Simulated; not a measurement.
Single-point calculation of Ta$_{4}$O

The run: single-point calculation of Ta$_{4}$O (10 atoms in the cell). Method and program: DFT PBEsol, scalar-relativistic, plane waves, PAW, no spin polarisation.

The structure derives from a Materials Project entry. It belongs to a series of runs on one base structure; here: the relaxed cell repeated 2 times. Figures and captions count atoms from 1; the log counts them from 0 in places.

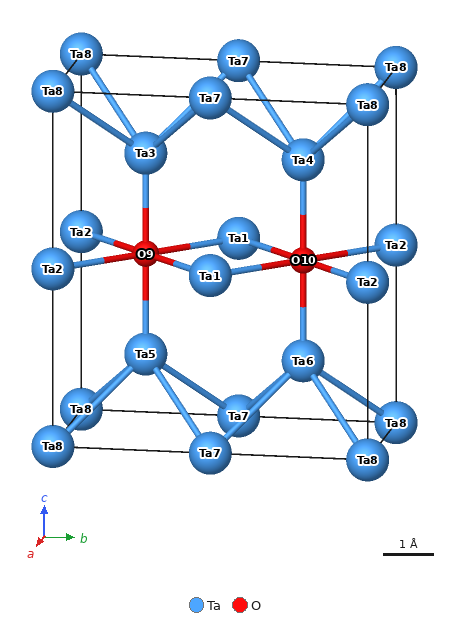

The structure as given in the input (ball-and-stick view of the cell of the calculation, seen slightly off an axis; atoms are numbered from 1 in the order of the input). An atom can appear more than once, as a periodic image.

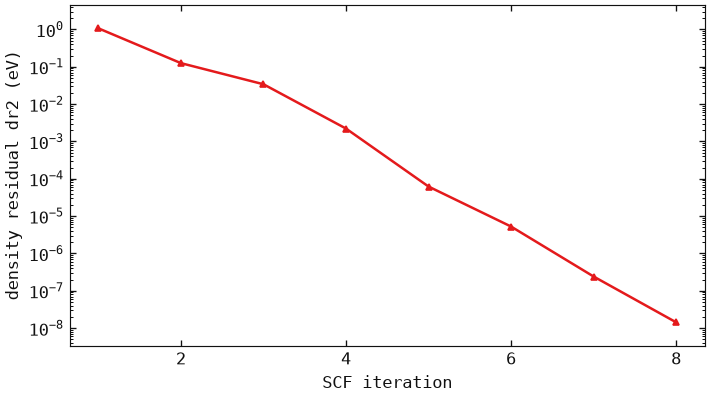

Convergence of the self-consistent field: density residual dr2 against the SCF iteration. The residual falls at every step.

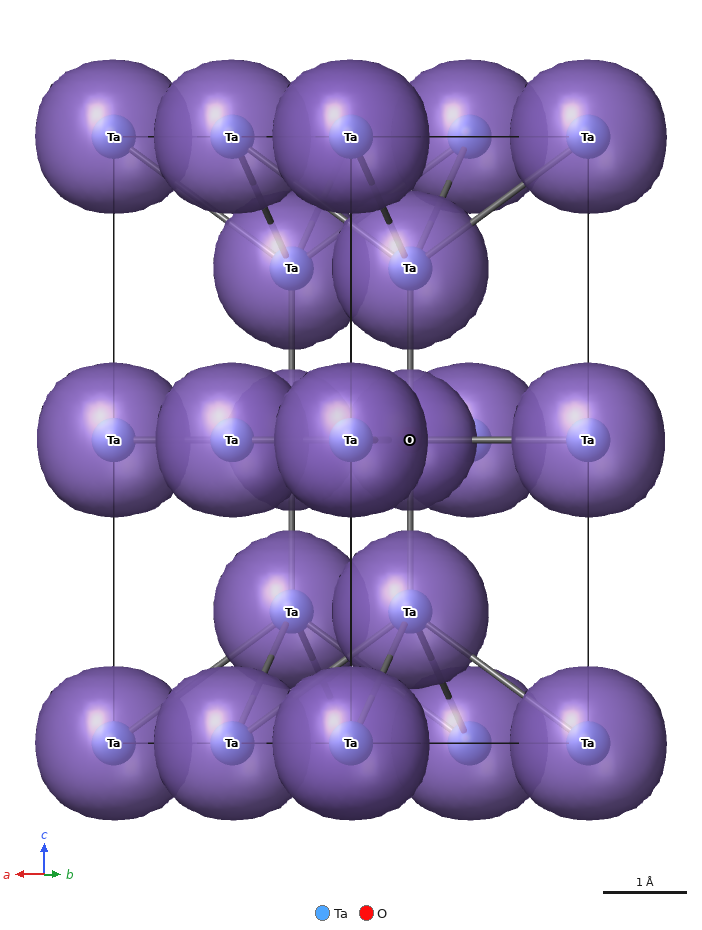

Isosurface of the valence pseudo-density at 0.8 e/Å³ (purple), seen along [110]. Sticks mark near contacts. The outline is the calculation cell. At this value the density breaks into separate islands; it holds about 65 % of the electrons treated as valence (semicore included). It is pinched off along the Ta–O (2.08 Å), Ta–Ta (2.77 Å) and Ta–O (2.27 Å) contacts. On the grid the lowest density along these lines, outside the cores, is 0.64 e/Å³ (Ta–O, 2.08 Å), 0.35 e/Å³ (Ta–Ta, 2.77 Å) and 0.38 e/Å³ (Ta–O, 2.27 Å). The fields are those of the smooth PAW valence density.

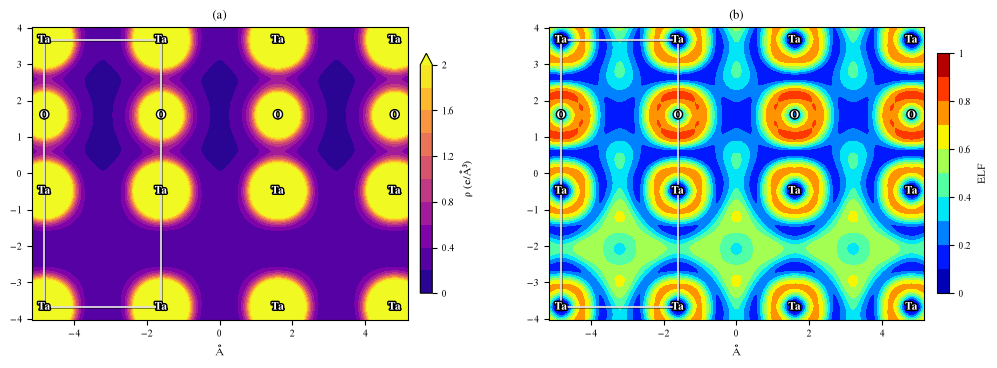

(a) valence electron density; (b) ELF on the (010) plane of the calculation cell. Atoms in the plane: Ta and O. Ta–O (2.08 Å): ρ at the midpoint is about 0.66 e/Å³; the ELF peaks at about 0.85 in the valence shell of O, 0.6 Å from its nucleus, and drops to about 0.15 between the two atoms (a polar contact without a shared pair, in a metal). Away from the nuclei the density in this plane falls to 0.18 e/Å³ at its lowest. The strong features right at Ta lie inside the PAW spheres (semicore, d or f shells) and say nothing about bonding.

These pictures come from the run below.

## The input
```yaml
crystal:
  lattice:
    - [3.2109380217, 0.0, 0.0]
    - [0.0, 6.4218760435, 0.0]
    - [0.0, 0.0, 7.3419834195]
  atoms:
    - { symbol: Ta, position: [0.0, 0.5, 0.5] }
    - { symbol: Ta, position: [0.0, 0.0, 0.5] }
    - { symbol: Ta, position: [0.5, 0.25, 0.7827831983] }
    - { symbol: Ta, position: [0.5, 0.75, 0.7827831983] }
    - { symbol: Ta, position: [0.5, 0.25, 0.2172168017] }
    - { symbol: Ta, position: [0.5, 0.75, 0.2172168017] }
    - { symbol: Ta, position: [0.0, 0.5, 0.0] }
    - { symbol: Ta, position: [0.0, 0.0, 0.0] }
    - { symbol: O, position: [0.5, 0.25, 0.5] }
    - { symbol: O, position: [0.5, 0.75, 0.5] }
basis:
  ecutwfc: 420
kpoints:
  mp_grid: { grid: [14, 8, 8] }
hamiltonian:
  xc: pbesol
scf:
  occupations: { method: gaussian, width: 0.15 }
output:
  forces: true
  stress: true
  eigenvalues: true
  write_density: true
  write_potential: true
  elf: true
  volumetric_format: npy
```

Run as:
```bash
dft run input.yaml --threads 2 --pin off --max-ram 5120MiB --backend cpu --events-out ev --progress --plain --runs-dir out
```

## The program's output
```
Engine: dft, x86_64-unknown-linux-gnu
Pseudopotentials: kind: paw
Pseudopotential: Ta, paw, valence charge 13, recommended cutoff 420 eV (normal), Ta.paw
Pseudopotential: O, paw, valence charge 6, recommended cutoff 420 eV (normal), O.paw
Functional definition: PBEsol
  exchange = pbesol_x
  correlation = pbesol_c
Crystal: 10 atoms, lattice volume = 151.394 Å³
Basis set: ecut = 420 eV, 2955 PW (Γ), exchange–correlation on 48×90×100 points (8 copies of the dense FFT grid, shifted against one another)
Bands: 70, of which v1, the nominal top of the filled ones, is band 58 counted from 1 (57 counted from 0)
Symmetry: 16 space group operations
Space group: P4/mmm (ITA 123), of the structure as read, at distance tolerance 5.3e-5 Å
k-points: 200 of 896
Non-local potential: Ta, projectors of the file, l = 0: 3, l = 1: 2, l = 2: 2, l = 3: 1
Non-local potential: O, projectors of the file, l = 0: 2, l = 1: 2, l = 2: 1
PAW form: soft (Blöchl's): semilocal exchange-correlation on the pseudo side does not see the compensation charge
PAW frozen core: Ta, regenerated for the run's functional, and the local potential with it (the file was generated under x = pbe(κ = 0.804, μ = 0.2195149727645171), c = pbe(β = 0.06672455060314922))
PAW frozen core: O, regenerated for the run's functional, and the local potential with it (the file was generated under x = pbe(κ = 0.804, μ = 0.2195149727645171), c = pbe(β = 0.06672455060314922))
PAW one-centre angular grid: Ta, 590 points (default); XC on 64 Gauss nodes
PAW one-centre angular grid: O, 110 points (default); XC on 64 Gauss nodes
Initial density: superposition of atomic densities (neutral atoms: chi_scale 0, normalization atom), corrected by the library's trained network
Initial wavefunctions: pseudopotential atomic-orbital guess
Functional: x = pbesol(κ = 0.804, μ = 0.12345679012345678), c = pbesol(β = 0.046)
SCF iter   1: F=—  HF=-79575.060124 eV  |F-HF|=—  |Δ(HF+E_count)|=         —  Δρ=1.71e-2  dr2=1.07e0  ethr=1.77e-3  ⟨swp⟩=5.4  Hψ=53308  notcnv=0
preconditioner: auto → Kerker (q_TF=auto, 2.610 Å⁻¹)  [metal: Δε(μ)=0.009 eV  Ē_g=5.599 eV  σ=0.150 eV  W_gap=0.03  n_scr=48 (ndim 8)  ℏωp=20.9 eV  f_vac=0.000  D(μ)=4.06/eV (n_scr^D=30)]
SCF iter   2: F=—  HF=-79574.942163 eV  |F-HF|=—  |Δ(HF+E_count)|=   1.18e-1  Δρ=4.88e-3  dr2=1.25e-1  ethr=9.22e-4  ⟨swp⟩=2.0  Hψ=22137  notcnv=0  defer=256
SCF iter   3: F=—  HF=-79574.928854 eV  |F-HF|=—  |Δ(HF+E_count)|=   1.33e-2  Δρ=2.67e-3  dr2=3.40e-2  ethr=1.07e-4  ⟨swp⟩=1.1  Hψ=13298  notcnv=0  defer=256
SCF iter   4: F=—  HF=-79574.922249 eV  |F-HF|=—  |Δ(HF+E_count)|=   6.60e-3  Δρ=8.03e-4  dr2=2.21e-3  ethr=2.93e-5  ⟨swp⟩=2.0  Hψ=17354  notcnv=0  defer=256
SCF iter   5: F=—  HF=-79574.921878 eV  |F-HF|=—  |Δ(HF+E_count)|=   3.72e-4  Δρ=2.63e-4  dr2=6.19e-5  ethr=1.90e-6  ⟨swp⟩=2.0  Hψ=18098  notcnv=0  defer=256
SCF iter   6: F=—  HF=-79574.921702 eV  |F-HF|=—  |Δ(HF+E_count)|=   1.75e-4  Δρ=4.73e-5  dr2=5.25e-6  ethr=5.33e-8  ⟨swp⟩=2.1  Hψ=22593  notcnv=0  defer=306
SCF iter   7: F=—  HF=-79574.921702 eV  |F-HF|=—  |Δ(HF+E_count)|=   6.83e-7  Δρ=1.19e-5  dr2=2.41e-7  ethr=4.52e-9  ⟨swp⟩=2.0  Hψ=16744  notcnv=0  defer=306
SCF iter   8: F=-79574.921702 eV  HF=-79574.921702 eV  |F-HF|=1.08e-8  |Δ(HF+E_count)|=   3.54e-8  Δρ=2.67e-6  dr2=1.43e-8  ethr=8.62e-11  ⟨swp⟩=15.4  Hψ=93076  notcnv=0
SCF 1 converged in 8 iterations: F = -79574.921702 eV  dr2 = 1.43e-8
  greatest PAW one-centre occupation: 1.000 electrons in one spin orbital (limit 2), on the Ta atom at site 7 (counted from 0), in its partial waves of l = 0
SCF converged after 8 iterations
Free energy (F): -79574.921702 eV
Harris-Foulkes:  -79574.921702 eV  (|F-HF|=1.08e-8)
Internal energy: -79574.870885 eV  (E = F + TS)
E sigma→0 (E₀):  -79574.896294 eV
Entropy (-TS):   -0.050816 eV (-5.082 meV/atom)
Fermi energy:    19.427432 eV
--- Per-component energies (eV) ---
  E_band       = -754.272463
  E_kinetic    = 3290.934555
  E_local      = -4873.114902  (includes V_loc(G=0)·N_el)
  E_nonlocal   = 237.571860
  E_hartree    = 1703.613550
  E_xc         = -1884.581933
  E_vxc        = -1821.553353  (∫ρ·V_xc dr)
  E_paw        = -66486.991357  (= ΣΔE_a)
  E_vpaw       = -995.344420  (= ΣTr[D̂ρ^β])
  E_aug_tail   = 0.006110  (compensation charges beyond the density's cutoff)
  E_ewald      = -11564.088516
  E_core_change = 1.779748  (= ΣΔE_core)
  E_smearing   = -0.050816  (= −TS)
  E_closure    = -0.000000  (closes the sum)
  Σ components = -79574.921702   (vs F -79574.921702, Δ=0.00e0)
--- Forces (eV/Å), atoms counted from 1 ---
  atom   1  Ta    -0.00000000     0.00000000     0.00000000
  atom   2  Ta    -0.00000000     0.00000000     0.00000000
  atom   3  Ta     0.00000000     0.00000000     0.00153576
  atom   4  Ta     0.00000000     0.00000000     0.00153576
  atom   5  Ta     0.00000000     0.00000000    -0.00153576
  atom   6  Ta     0.00000000     0.00000000    -0.00153576
  atom   7  Ta    -0.00000000    -0.00000000     0.00000000
  atom   8  Ta    -0.00000000    -0.00000000     0.00000000
  atom   9  O      0.00000000     0.00000000     0.00000000
  atom  10  O     -0.00000000    -0.00000000     0.00000000
  max |Σ_I F_I| component: 1.73e-18 eV/Å
--- Stress (GPa, compression-positive) ---
        0.168868      -0.000000       0.000000
       -0.000000      -0.054688       0.000000
        0.000000       0.000000       0.107772
  P = ⅓ Tr σ = 0.0740 GPa (0.740 kbar)
--- Band table (eV; the first three rows and the last of 200) ---
  k-point 0: bands = ["-49.4274", "-49.4143", "-48.2001", "-48.1810", "-48.1760", "-48.1695", "-47.4237", "-47.4209", "-16.4600", "-16.0238", "-16.0237", "-15.9694", "-15.6910", "-15.6642", "-15.2211", "-15.0986", "-15.0443", "-14.9659", "-14.8619", "-14.8605", "-14.7289", "-14.7287", "-14.5668", "-14.5663", "-14.5573", "-14.5375", "-14.0075", "-13.8949", "-13.8528", "-13.8371", "-13.7053", "-13.7045", "-2.9471", "-2.1863", "9.2157", "10.6616", "10.6904", "10.9424", "11.8749", "12.2966", "12.2970", "14.9469", "14.9810", "15.1089", "15.1381", "15.1709", "16.1761", "16.6101", "16.6322", "17.7331", "17.8702", "18.2595", "18.4562", "18.7374", "18.9024", "18.9025", "19.3165", "19.6042", "19.9430", "20.3692", "20.3861", "20.5013", "20.5019", "20.7160", "20.8494", "21.1104", "21.1895", "21.1899", "21.2026", "21.3646"]
  k-point 1: bands = ["-49.4274", "-49.4143", "-48.2002", "-48.1809", "-48.1760", "-48.1695", "-47.4237", "-47.4209", "-16.4585", "-16.0238", "-16.0237", "-15.9694", "-15.6925", "-15.6614", "-15.2262", "-15.0977", "-15.0595", "-14.9621", "-14.8588", "-14.8473", "-14.7303", "-14.7301", "-14.5653", "-14.5648", "-14.5570", "-14.5378", "-14.0112", "-13.8945", "-13.8528", "-13.8379", "-13.7055", "-13.7046", "-2.9440", "-2.1843", "9.2181", "10.6632", "10.6652", "10.8175", "12.0357", "12.2971", "12.2975", "14.7349", "14.9812", "15.1462", "15.1468", "15.2931", "16.1742", "16.4468", "16.6857", "17.9138", "17.9176", "18.2410", "18.4122", "18.6883", "18.8953", "18.8953", "19.3899", "19.8283", "19.9680", "20.0650", "20.3792", "20.3985", "20.3990", "20.7358", "20.8016", "21.0331", "21.3655", "21.3658", "21.4099", "21.5343"]
  k-point 2: bands = ["-49.4274", "-49.4143", "-48.2004", "-48.1807", "-48.1759", "-48.1696", "-47.4237", "-47.4209", "-16.4549", "-16.0236", "-16.0235", "-15.9694", "-15.6961", "-15.6544", "-15.2383", "-15.0959", "-15.0909", "-14.9529", "-14.8516", "-14.8211", "-14.7336", "-14.7334", "-14.5618", "-14.5613", "-14.5563", "-14.5385", "-14.0202", "-13.8936", "-13.8528", "-13.8398", "-13.7058", "-13.7050", "-2.9365", "-2.1794", "9.2238", "10.5958", "10.6053", "10.6666", "12.2982", "12.2986", "12.3779", "14.3382", "15.0827", "15.0897", "15.1766", "15.5210", "16.1282", "16.1411", "16.8443", "18.0402", "18.1346", "18.2830", "18.3136", "18.6887", "18.8773", "18.8774", "19.5356", "19.5900", "20.0403", "20.2420", "20.2424", "20.3229", "20.3927", "20.6117", "20.8545", "21.0575", "21.3664", "21.5506", "21.7237", "21.7239"]
  k-point 199: bands = ["-49.4082", "-49.4082", "-48.1701", "-48.1701", "-48.1639", "-48.1639", "-47.4176", "-47.4176", "-16.3780", "-16.3780", "-16.1411", "-16.1411", "-15.6040", "-15.6040", "-15.1780", "-15.1780", "-14.9828", "-14.9828", "-14.9528", "-14.9528", "-14.8699", "-14.8699", "-14.7987", "-14.7987", "-14.6659", "-14.6659", "-13.9616", "-13.9616", "-13.8385", "-13.8385", "-13.8340", "-13.8340", "-2.4336", "-2.4336", "10.2194", "10.2194", "10.7844", "10.7844", "11.0080", "11.0080", "15.7966", "15.7966", "16.4387", "16.4387", "16.4784", "16.4784", "16.6067", "16.6067", "16.6390", "16.6390", "17.4636", "17.4636", "18.2176", "18.2176", "18.2994", "18.2994", "18.5825", "18.5825", "20.0599", "20.0599", "20.1193", "20.1193", "21.4828", "21.4828", "22.3341", "22.3341", "22.5854", "22.5854", "22.8147", "22.8147"]
```

## Key numbers

```csv
quantity,value
outcome,converged
space group (tolerance 0.01 Å),P4/mmm (123)
electrons treated,116
free energy,−79574.9217 eV
Fermi energy,19.427 eV
gap on the k-point mesh,none (metallic)
pressure,0.07 GPa
largest force (length of the vector),0.002 eV/Å
hardware,"2 threads of Intel Xeon @ 2.90GHz (Ice Lake), 192 GiB of memory available, shared host"
wall time,66 s (CPU time 2.2 min)
peak memory,1.5 GiB
```

Spin–orbit coupling is left out, which matters for Ta.
